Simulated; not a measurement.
**Mo_C in C (Fd-3m), charge 0**

Aim: the structure, spin and electronic states of Mo_C in C (Fd-3m) with charge 0. The model is a cell of 128 host atoms with 1 C taken out and 1 Mo put in.

Method: plane-wave PAW DFT, PBEsol; relaxation and single points of a defect supercell.

### 1. Set-up

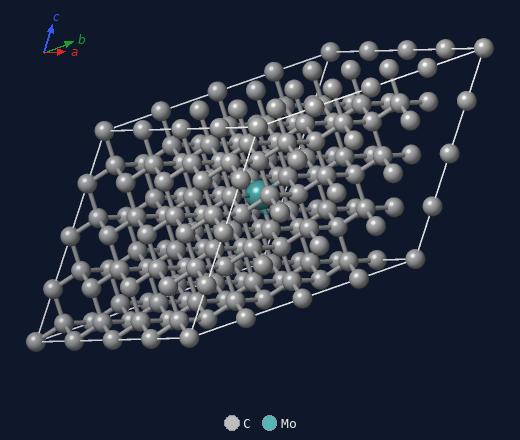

Start, viewed from a free direction; carbon light grey, molybdenum teal. Bonds to atoms that aren't drawn are left out. Some periodic images of atoms are drawn too.

The cell holds 128 atoms: 127 C and 1 Mo. Cell: a = 10.052 Å, b = 10.052 Å, c = 10.052 Å, α = 60.0°, β = 60.0°, γ = 60.0°. It derives from C (space group Fd-3m). Nearest the centre at fractional (0.500, 0.500, 0.500): Mo85 at 0.00 Å, C86 at 1.54 Å, C54 at 1.54 Å, C78 at 1.54 Å, C84 at 1.54 Å, C53 at 2.51 Å, C55 at 2.51 Å, C83 at 2.51 Å.

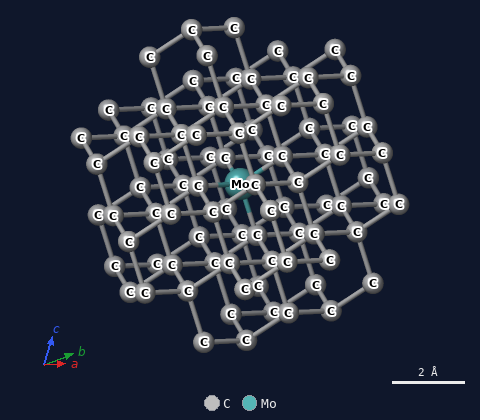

The atoms within 5 Å of the centre.

Screening for the image-charge correction: ε∞ = 5.87, ε0 = 5.87, from a response run on this crystal (DFPT, PBEsol) at that run's own cell.

The cell's shortest repeat is 10.1 Å.

The total moment is held at 2 μB.

### 2. Relaxation, PBEsol

Random displacements of about 0.05 Å break the site symmetry at the start, so that the relaxation can reach a distorted minimum if there is one. Forces are taken at one point at (¼, ¼, ¼). The moment is locked at 2 μB to get this spin state; other moments, where tried, are runs of their own.

Input file q0_M2.relax/input.yaml:

```yaml
crystal:
  lattice:
    - [0.0, 7.10752372, 7.10752372]
    - [7.10752372, 0.0, 7.10752372]
    - [7.10752372, 7.10752372, 0.0]
  atoms:
    - { symbol: C, position: [0.0, 0.0, 0.0] }
    - { symbol: C, position: [0.0625, 0.0625, 0.0625] }
[... 19 atom lines left out ...]
    - { symbol: C, position: [0.0625, 0.5625, 0.5625] }
[... 1 atom line left out ...]
    - { symbol: C, position: [0.0625, 0.5625, 0.8125] }
[... 21 atom lines left out ...]
    - { symbol: C, position: [0.3125, 0.3125, 0.5625] }
    - { symbol: C, position: [0.25, 0.25, 0.75] }
    - { symbol: C, position: [0.3125, 0.3125, 0.8125] }
[... 3 atom lines left out ...]
    - { symbol: C, position: [0.3125, 0.5625, 0.3125] }
    - { symbol: C, position: [0.25, 0.5, 0.5] }
    - { symbol: C, position: [0.3125, 0.5625, 0.5625] }
    - { symbol: C, position: [0.25, 0.5, 0.75] }
    - { symbol: C, position: [0.3125, 0.5625, 0.8125] }
[... 2 atom lines left out ...]
    - { symbol: C, position: [0.25, 0.75, 0.25] }
    - { symbol: C, position: [0.3125, 0.8125, 0.3125] }
    - { symbol: C, position: [0.25, 0.75, 0.5] }
    - { symbol: C, position: [0.3125, 0.8125, 0.5625] }
    - { symbol: C, position: [0.25, 0.75, 0.75] }
[... 6 atom lines left out ...]
    - { symbol: C, position: [0.5625, 0.0625, 0.5625] }
[... 1 atom line left out ...]
    - { symbol: C, position: [0.5625, 0.0625, 0.8125] }
[... 3 atom lines left out ...]
    - { symbol: C, position: [0.5625, 0.3125, 0.3125] }
    - { symbol: C, position: [0.5, 0.25, 0.5] }
    - { symbol: C, position: [0.5625, 0.3125, 0.5625] }
    - { symbol: C, position: [0.5, 0.25, 0.75] }
    - { symbol: C, position: [0.5625, 0.3125, 0.8125] }
[... 1 atom line left out ...]
    - { symbol: C, position: [0.5625, 0.5625, 0.0625] }
    - { symbol: C, position: [0.5, 0.5, 0.25] }
    - { symbol: C, position: [0.5625, 0.5625, 0.3125] }
    - { symbol: Mo, position: [0.5, 0.5, 0.5] }
    - { symbol: C, position: [0.5625, 0.5625, 0.5625] }
    - { symbol: C, position: [0.5, 0.5, 0.75] }
    - { symbol: C, position: [0.5625, 0.5625, 0.8125] }
[... 1 atom line left out ...]
    - { symbol: C, position: [0.5625, 0.8125, 0.0625] }
    - { symbol: C, position: [0.5, 0.75, 0.25] }
    - { symbol: C, position: [0.5625, 0.8125, 0.3125] }
    - { symbol: C, position: [0.5, 0.75, 0.5] }
    - { symbol: C, position: [0.5625, 0.8125, 0.5625] }
[... 7 atom lines left out ...]
    - { symbol: C, position: [0.8125, 0.0625, 0.5625] }
[... 4 atom lines left out ...]
    - { symbol: C, position: [0.75, 0.25, 0.25] }
    - { symbol: C, position: [0.8125, 0.3125, 0.3125] }
    - { symbol: C, position: [0.75, 0.25, 0.5] }
    - { symbol: C, position: [0.8125, 0.3125, 0.5625] }
    - { symbol: C, position: [0.75, 0.25, 0.75] }
[... 2 atom lines left out ...]
    - { symbol: C, position: [0.8125, 0.5625, 0.0625] }
    - { symbol: C, position: [0.75, 0.5, 0.25] }
    - { symbol: C, position: [0.8125, 0.5625, 0.3125] }
    - { symbol: C, position: [0.75, 0.5, 0.5] }
[... 5 atom lines left out ...]
    - { symbol: C, position: [0.75, 0.75, 0.25] }
[... 4 atom lines left out ...]
    - { symbol: C, position: [0.8125, 0.8125, 0.8125] }
  host:
    repeats: [4, 4, 4]
    atoms:
      - { symbol: C, position: [0.0, 0.0, 0.0] }
      - { symbol: C, position: [0.25, 0.25, 0.25] }
basis:
  ecutwfc: 420
  xc_grid: 2
hamiltonian:
  xc: pbesol
  pseudopotentials: { kind: paw, paw: { folder: soft_1 }, xc_functional: pbe }
kpoints:
  mp_grid: { grid: [1, 1, 1], shift: [0.25, 0.25, 0.25] }
magnetization:
  spin_polarized: true
  initial_magnetization: 2
  spin_locking: { lock_magnetization: hard }
scf:
  occupations: { method: fixed }
  max_iter: 100
output:
  forces: true
  charged_corrections:
    epsilon: 5.87
    static_epsilon: 5.87
    defect_position: [0.5, 0.5, 0.5]
relax:
  f_tol: 0.02
  max_steps: 80
  random_displacement: { amplitude: 0.05, seed: 6425 }
checkpoint:
  write: "../q0_M2.relax.run"
  compress: false
  write_wavefunctions: true
  write_every: 100000
```

Run with:

```
dft run input.yaml --threads 4 --pin off --max-ram 7536MiB --backend cpu --events-out ev --progress --plain --runs-dir out
```

Numbers of over 12 decimals in the logs are rounded to 6 here.

What it wrote:

```text
[... repeated set-up lines and file paths are left out, and long positions are rounded to six places ...]
Engine: dft, aarch64-unknown-linux-gnu
Pseudopotentials: kind: paw
Pseudopotential: C, paw, valence charge 4, recommended cutoff 420 eV (normal), soft_1/C.paw
Pseudopotential: Mo, paw, valence charge 14, recommended cutoff 420 eV (normal), soft_1/Mo.paw
Functional definition: PBEsol
  exchange = pbesol_x
  correlation = pbesol_c
Crystal: 128 atoms, lattice volume = 718.100 Å³
Basis set: ecut = 420 eV, 14163 PW (Γ), exchange–correlation on 144×144×144 points (8 copies of the dense FFT grid, shifted against one another)
Bands: 390, of which v1, the nominal top of the filled ones, is band 261 counted from 1 (260 counted from 0)
Symmetry: 1 space group operations
k-points: 1
Non-local potential: C, projectors of the file, l = 0: 2, l = 1: 2, l = 2: 1
Non-local potential: Mo, projectors of the file, l = 0: 3, l = 1: 2, l = 2: 2, l = 3: 1
PAW form: soft (Blöchl's): semilocal exchange-correlation on the pseudo side does not see the compensation charge
PAW frozen core: C, regenerated for the run's functional, and the local potential with it (the file was generated under x = pbe(κ = 0.804, μ = 0.219515), c = pbe(β = 0.066725))
PAW frozen core: Mo, regenerated for the run's functional, and the local potential with it (the file was generated under x = pbe(κ = 0.804, μ = 0.219515), c = pbe(β = 0.066725))
PAW one-centre angular grid: C, 110 points (default); XC on 64 Gauss nodes
PAW one-centre angular grid: Mo, 590 points (default); XC on 64 Gauss nodes
Initial density: superposition of atomic densities (chi_scale 0.1, normalization cell, long waves kept (reshape's long-wave potential 0.16 eV rms))
Starting moments: Σ|m| = 2 μB on 128 of 128 sites
Initial wavefunctions: pseudopotential atomic-orbital guess
Functional: x = pbesol(κ = 0.804, μ = 0.123457), c = pbesol(β = 0.046)
SCF iter   1: F=—  HF=-36229.644511 eV  |F-HF|=—  |Δ(HF+E_count)|=         —  Δρ=7.36e-2 (↑7.36e-2 ↓7.24e-2)  dr2=1.47e2  dr2_m=1.52e-2  M=2.000 μB ∫|m|=2.001 μB  β_m=0.30  ethr=3.10e-3  ⟨swp⟩=5.0  Hψ=2642  notcnv=0  defer=240
preconditioner: auto → Resta (q_TF=auto, 2.587 Å⁻¹)  ε∞=4.4  [insulator: Δε(μ)=0.276 eV  Ē_g=17.087 eV  n_scr=180 (ndim 8)  ℏωp=31.4 eV  f_vac=0.000  ε∞_Penn≈4.4]
spin=Collinear: Resta preconditioning applied to the charge; magnetization (m = ρ↑ − ρ↓) channel mixes plain (no charge-response kernel on spin).
SCF iter   2: F=—  HF=-36206.541460 eV  |F-HF|=—  |Δ(HF+E_count)|=    2.31e1  Δρ=5.34e-2 (↑5.23e-2 ↓5.34e-2)  dr2=5.66e1  dr2_m=3.91e-1  M=2.000 μB ∫|m|=2.022 μB  β_m=0.55  ethr=3.10e-3  ⟨swp⟩=3.0  Hψ=1330  notcnv=0  defer=253
SCF iter   3: F=—  HF=-36187.796234 eV  |F-HF|=—  |Δ(HF+E_count)|=    1.87e1  Δρ=1.66e-2 (↑1.63e-2 ↓1.66e-2)  dr2=1.07e1  dr2_m=1.04e-2  M=2.000 μB ∫|m|=2.141 μB  β_m=0.56  ethr=3.10e-3  ⟨swp⟩=2.5  Hψ=1196  notcnv=0  defer=250
SCF iter   4: F=—  HF=-36185.229021 eV  |F-HF|=—  |Δ(HF+E_count)|=    2.57e0  Δρ=6.50e-3 (↑3.46e-3 ↓6.50e-3)  dr2=1.15e0  dr2_m=4.19e-2  M=2.000 μB ∫|m|=2.254 μB  β_m=0.71  ethr=2.05e-3  ⟨swp⟩=3.0  Hψ=1332  notcnv=0  defer=248
SCF iter   5: F=—  HF=-36185.140333 eV  |F-HF|=—  |Δ(HF+E_count)|=   8.87e-2  Δρ=2.35e-3 (↑1.28e-3 ↓2.35e-3)  dr2=8.13e-2  dr2_m=9.02e-3  M=2.000 μB ∫|m|=2.221 μB  β_m=0.85  ethr=2.20e-4  ⟨swp⟩=3.0  Hψ=1070  notcnv=0  defer=254
SCF iter   6: F=—  HF=-36185.147842 eV  |F-HF|=—  |Δ(HF+E_count)|=   7.51e-3  Δρ=3.77e-4 (↑2.33e-4 ↓3.77e-4)  dr2=2.64e-3  dr2_m=2.36e-4  M=2.000 μB ∫|m|=2.194 μB  β_m=0.85  ethr=1.56e-5  ⟨swp⟩=2.5  Hψ=1321  notcnv=0  defer=254
SCF iter   7: F=—  HF=-36185.146963 eV  |F-HF|=—  |Δ(HF+E_count)|=   8.79e-4  Δρ=8.37e-5 (↑8.37e-5 ↓5.75e-5)  dr2=1.22e-4  dr2_m=1.09e-5  M=2.000 μB ∫|m|=2.188 μB  β_m=0.85  ethr=5.05e-7  ⟨swp⟩=2.5  Hψ=1065  notcnv=0  defer=254
SCF iter   8: F=—  HF=-36185.146959 eV  |F-HF|=—  |Δ(HF+E_count)|=   3.41e-6  Δρ=3.75e-5 (↑1.78e-5 ↓3.75e-5)  dr2=3.54e-5  dr2_m=2.53e-6  M=2.000 μB ∫|m|=2.186 μB  β_m=0.85  ethr=2.33e-8  ⟨swp⟩=2.0  Hψ=975  notcnv=0  defer=254
SCF iter   9: F=—  HF=-36185.146955 eV  |F-HF|=—  |Δ(HF+E_count)|=   4.10e-6  Δρ=1.40e-5 (↑5.23e-6 ↓1.40e-5)  dr2=4.96e-6  dr2_m=3.96e-7  M=2.000 μB ∫|m|=2.185 μB  β_m=0.84  ethr=1.92e-9  ⟨swp⟩=2.0  Hψ=2365  notcnv=0
SCF iter  10: F=-36185.146955 eV  HF=-36185.146955 eV  |F-HF|=1.67e-8  |Δ(HF+E_count)|=   7.39e-7  Δρ=2.09e-6 (↑1.86e-6 ↓2.09e-6)  dr2=5.21e-8  dr2_m=4.72e-9  M=2.000 μB ∫|m|=2.185 μB  ethr=9.49e-10  ⟨swp⟩=3.5  Hψ=1679  notcnv=0
SCF 1 converged in 10 iterations: F = -36185.146955 eV  dr2 = 5.21e-8
  greatest PAW one-centre occupation: 1.019 electrons in one spin orbital (limit 2), on the Mo atom at site 84 (counted from 0), in its partial waves of l = 1
relax step   1: F+E_penalty+E_count = -36185.14695464 eV  Δ(F+E_penalty+E_count) = +0.000e0 eV  max|allowed force component| = 1.939e1 eV/Å  Δτ_max = 0.0000 Å  (10 SCF iters, dr2 threshold 1.00e-5 eV, accepted)
[... the SCF cycles and remarks between the steps are left out from here to the last step ...]
relax step   2: F+E_penalty+E_count = -36203.79583079 eV  Δ(F+E_penalty+E_count) = -1.865e1 eV  max|allowed force component| = 7.245e0 eV/Å  Δτ_max = 0.1965 Å  (6 SCF iters, dr2 threshold 1.00e-4 eV, accepted)
relax step   3: F+E_penalty+E_count = -36208.16189737 eV  Δ(F+E_penalty+E_count) = -4.366e0 eV  max|allowed force component| = 1.118e0 eV/Å  Δτ_max = 0.1470 Å  (6 SCF iters, dr2 threshold 1.00e-4 eV, accepted)
relax step   4: F+E_penalty+E_count = -36208.27799467 eV  Δ(F+E_penalty+E_count) = -1.161e-1 eV  max|allowed force component| = 1.103e-1 eV/Å  Δτ_max = 0.0354 Å  (5 SCF iters, dr2 threshold 7.82e-5 eV, accepted)
relax step   5: F+E_penalty+E_count = -36208.21659460 eV  Δ(F+E_penalty+E_count) = +6.140e-2 eV  max|allowed force component| = 6.758e-1 eV/Å  Δτ_max = 0.0734 Å  (7 SCF iters, dr2 threshold 7.60e-7 eV, rejected (line search))
SCF iter   1: F=—  HF=-36208.275017 eV  |F-HF|=—  |Δ(HF+E_count)|=         —  Δρ=2.28e-3 (↑1.93e-3 ↓2.28e-3)  dr2=3.73e-2  dr2_m=1.39e-2  M=2.000 μB ∫|m|=2.185 μB  β_m=0.30  ethr=6.79e-5  ⟨swp⟩=6.0  Hψ=1505  notcnv=0  defer=253
SCF iter   2: F=—  HF=-36208.276494 eV  |F-HF|=—  |Δ(HF+E_count)|=   1.48e-3  Δρ=1.61e-3 (↑1.35e-3 ↓1.61e-3)  dr2=1.44e-2  dr2_m=7.43e-3  M=2.000 μB ∫|m|=2.185 μB  β_m=0.60  ethr=7.14e-6  ⟨swp⟩=2.5  Hψ=1112  notcnv=0  defer=254
SCF iter   3: F=—  HF=-36208.281849 eV  |F-HF|=—  |Δ(HF+E_count)|=   5.35e-3  Δρ=2.62e-4 (↑2.31e-4 ↓2.62e-4)  dr2=3.94e-4  dr2_m=2.44e-4  M=2.000 μB ∫|m|=2.185 μB  β_m=0.65  ethr=2.77e-6  ⟨swp⟩=3.0  Hψ=1074  notcnv=0  defer=253
SCF iter   4: F=—  HF=-36208.282075 eV  |F-HF|=—  |Δ(HF+E_count)|=   2.26e-4  Δρ=5.06e-5 (↑5.06e-5 ↓5.06e-5)  dr2=3.51e-5  dr2_m=8.89e-6  M=2.000 μB ∫|m|=2.185 μB  β_m=0.67  ethr=7.55e-8  ⟨swp⟩=3.0  Hψ=1067  notcnv=0  defer=247
SCF iter   5: F=—  HF=-36208.281430 eV  |F-HF|=—  |Δ(HF+E_count)|=   6.45e-4  Δρ=1.47e-5 (↑1.36e-5 ↓1.47e-5)  dr2=2.26e-6  dr2_m=4.73e-7  M=2.000 μB ∫|m|=2.185 μB  β_m=0.77  ethr=6.72e-9  ⟨swp⟩=3.0  Hψ=1061  notcnv=0  defer=244
SCF iter   6: F=—  HF=-36208.281431 eV  |F-HF|=—  |Δ(HF+E_count)|=   8.16e-7  Δρ=3.28e-6 (↑3.13e-6 ↓3.28e-6)  dr2=1.56e-7  dr2_m=2.27e-8  M=2.000 μB ∫|m|=2.185 μB  β_m=0.83  ethr=4.34e-10  ⟨swp⟩=3.0  Hψ=1060  notcnv=0  defer=244
SCF iter   7: F=-36208.281431 eV  HF=-36208.281431 eV  |F-HF|=6.33e-10  |Δ(HF+E_count)|=   4.72e-8  Δρ=6.94e-7 (↑5.93e-7 ↓6.94e-7)  dr2=5.59e-9  dr2_m=9.89e-10  M=2.000 μB ∫|m|=2.185 μB  ethr=1.92e-11  ⟨swp⟩=4.0  Hψ=1848  notcnv=0
SCF 6 converged in 7 iterations: F = -36208.281431 eV  dr2 = 5.59e-9
relax step   6: F+E_penalty+E_count = -36208.28143085 eV  Δ(F+E_penalty+E_count) = -3.436e-3 eV  max|allowed force component| = 1.431e-2 eV/Å  Δτ_max = 0.0149 Å  (7 SCF iters, accepted)
NSCF: frozen V_eff on 1 k-points
the band table was solved once a step of the walk had ended and its energy, with any forces and stress, was formed, with the checks that follow a solve (3695 applications of the Hamiltonian). They found nothing against the state; [...]
SCF converged after 7 iterations
Stability checked in part: among states of this total moment the steps that led to this state did not find it unstable. No probe was made; neither looks for a lower state of another moment (fixed_total_moment; see scf.lower_state_search)
Magnetization: 2.0000 μB (262.0000 up, 260.0000 down)
Absolute magnetization: 2.1859 μB (∫|ρ↑−ρ↓|, with the PAW one-centre terms)
Spin contamination: 0.0063 ħ² per cell (⟨S²⟩ above its minimum at these occupations)
Per-site moments (μB) at R_I (Å): [(-1.730392885873476e-6, 0.634235), (-5.958898178908983e-5, 0.634018), (4.243678517178637e-5, 0.633744), [... 125 left out ...]
Free energy (F): -36208.281431 eV
Harris-Foulkes:  -36208.281431 eV  (|F-HF|=6.33e-10)
Internal energy: -36208.281431 eV  (E = F + TS)
E sigma→0 (E₀):  -36208.281431 eV
Fermi energy:    15.021184 (↑ 15.021184, ↓ 13.671281) eV
--- Per-component energies (eV) ---
  E_band       = 2307.063609
  E_kinetic    = 11935.004197
  E_local      = -8006.574128  (includes V_loc(G=0)·N_el)
  E_nonlocal   = 3082.541991
  E_hartree    = 2086.043202
  E_xc         = -6220.248066
  E_vxc        = -7709.689344  (∫ρ·V_xc dr)
  E_paw        = -15366.562790  (= ΣΔE_a)
  E_vpaw       = -1166.308337  (= ΣTr[D̂ρ^β])
  E_aug_tail   = 0.002664  (compensation charges beyond the density's cutoff)
  E_ewald      = -23721.377564
  E_core_change = 2.889062  (= ΣΔE_core)
  E_smearing   = -0.000000  (= −TS)
  E_closure    = -0.000000  (closes the sum)
  Σ components = -36208.281431   (vs F -36208.281431, Δ=0.00e0)
--- Forces (eV/Å), atoms counted from 1 ---
  atom   1  C     -0.00021849    -0.00046131    -0.00049326
  atom   2  C      0.00002791     0.00038601    -0.00119423
  [... 50 atoms left out ...]
  atom  53  C      0.00445119    -0.00365741    -0.00119210
  atom  54  C      0.00779812     0.00226498     0.00913138
  atom  55  C      0.00547577     0.00021195     0.00096569
  [... 5 atoms left out ...]
  atom  61  C     -0.00009764     0.00459511    -0.00167852
  [... 16 atoms left out ...]
  atom  78  C      0.00074813     0.00395833     0.00714557
  atom  79  C      0.00331076     0.00413984    -0.00198279
  [... 4 atoms left out ...]
  atom  84  C      0.00636756     0.00467452    -0.00204244
  atom  85  Mo    -0.00058266    -0.00926527    -0.01430879
  atom  86  C      0.00283227    -0.00773461     0.00143853
  atom  87  C      0.00629752     0.00089317     0.00254482
  [... 41 atoms left out ...]
  max |Σ_I F_I| component: 2.16e-5 eV/Å
--- Band table (eV) ---
  k-point 0 ↑: bands = ["-45.1679", "-19.8938", "-19.8706", "-19.8701", [... 382 left out ...] "24.7271", "24.7727", "24.8125", "24.8126"]
  k-point 0 ↓: bands = ["-44.2343", "-18.8851", "-18.8835", "-18.8361", [... 382 left out ...] "24.7360", "24.7905", "24.8250", "24.8251"]
--- Relaxed structure (6 steps of the walk, 5 accepted, 0 SCFs on fresh bases) ---
  F+E_penalty+E_count = -36208.28143085 eV   max|allowed force component| = 1.431e-2 eV/Å
  atoms:
    - { symbol: C, position: [-0.000492, 0.000232, 0.000122] }
    - { symbol: C, position: [0.062042, 0.062770, 0.062649] }
    [... 50 atoms left out ...]
    - { symbol: C, position: [0.242286, 0.501496, 0.501403] }
    - { symbol: C, position: [0.272690, 0.576236, 0.576137] }
    - { symbol: C, position: [0.242789, 0.501308, 0.754882] }
    [... 5 atoms left out ...]
    - { symbol: C, position: [0.242762, 0.755017, 0.501201] }
    [... 16 atoms left out ...]
    - { symbol: C, position: [0.575521, 0.273377, 0.576156] }
    - { symbol: C, position: [0.500600, 0.243498, 0.754880] }
    [... 4 atoms left out ...]
    - { symbol: C, position: [0.575567, 0.576297, 0.273174] }
    - { symbol: Mo, position: [0.498335, 0.499000, 0.498770] }
    - { symbol: C, position: [0.574095, 0.574804, 0.574714] }
    - { symbol: C, position: [0.500773, 0.501478, 0.754352] }
    [... 41 atoms left out ...]
```

Run time: 3 min. Hardware: 4 threads of Arm Neoverse V2, shared host; peak memory 3.4 GiB.

Step by step:

```csv
step,energy less that of the first step (eV),largest force component (eV/Å)
1,0.0000,19.3851
2,-18.6489,7.2449
3,-23.0149,1.1185
4,-23.1310,0.1103
5,-23.0696,0.6758
6,-23.1345,0.0143
```

Relaxation step 5 was tried and not accepted.

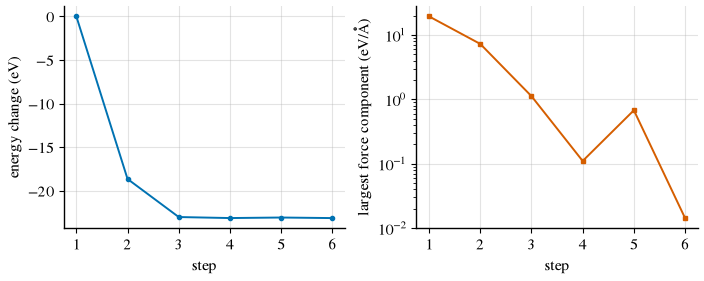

Energy and largest force along the relaxation.

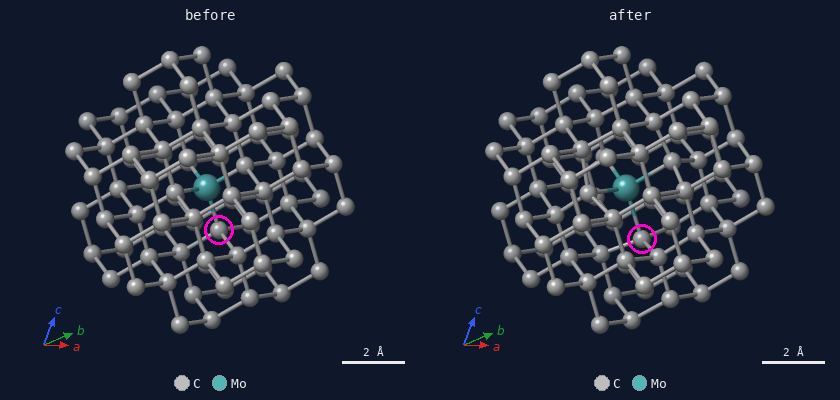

Before and after: the atoms that start within 5 Å of the centre. C84, which moves most, is ringed if it is among them.

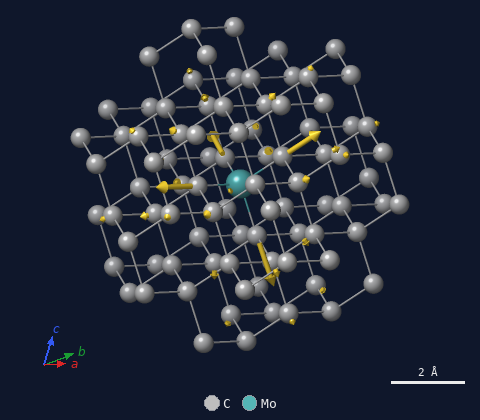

Displacements in the relaxation from the typed sites near the centre, exaggerated, the mean shift taken out; the longest in the cell stands for 0.32 Å.

The atoms that moved most (Å, from the sites as typed, ahead of the random displacement, the mean shift of all atoms taken out):

```csv
atom,dx,dy,dz,length
C84,-0.184,-0.184,0.193,0.324
C78,-0.184,0.192,-0.184,0.323
C54,0.192,-0.184,-0.184,0.323
C86,0.172,0.172,0.171,0.297
C83,-0.043,-0.043,0.018,0.063
C77,-0.043,0.018,-0.043,0.063
C53,0.018,-0.042,-0.043,0.063
C91,-0.014,-0.041,0.042,0.060
```

The largest force component ends at 0.0143 eV/Å, within the tolerance of 0.02 eV/Å. The energy fell by 23.13 eV, counted from the randomly displaced start.

Neighbours of Mo85 at the end:

```csv
atom,distance (Å)
C84,1.852
C78,1.852
C54,1.852
C86,1.867
C83,2.547
C77,2.548
C53,2.548
C115,2.570
C91,2.570
C109,2.571
C61,2.571
C79,2.571
C55,2.572
C117,2.593
C93,2.593
C87,2.594
```

(Part 1 of 2 ends here.)

[Logs are printed without paths, hosts, clocks, repeated set-up lines and the standing remarks that a program may print on its own settings, such as how far it seeks lower states.]

[Hosts, paths, dates, database ids (printed as entryN), source tags and the programs' standing remarks are cut or masked in the printed files.]

[A defect's name tells the site on which it was built; relaxed atoms can leave that site.]

[For some hosts the program warned that the k-mesh of the response run may be too coarse for force constants and the static dielectric constant; such warnings are not shown here.]
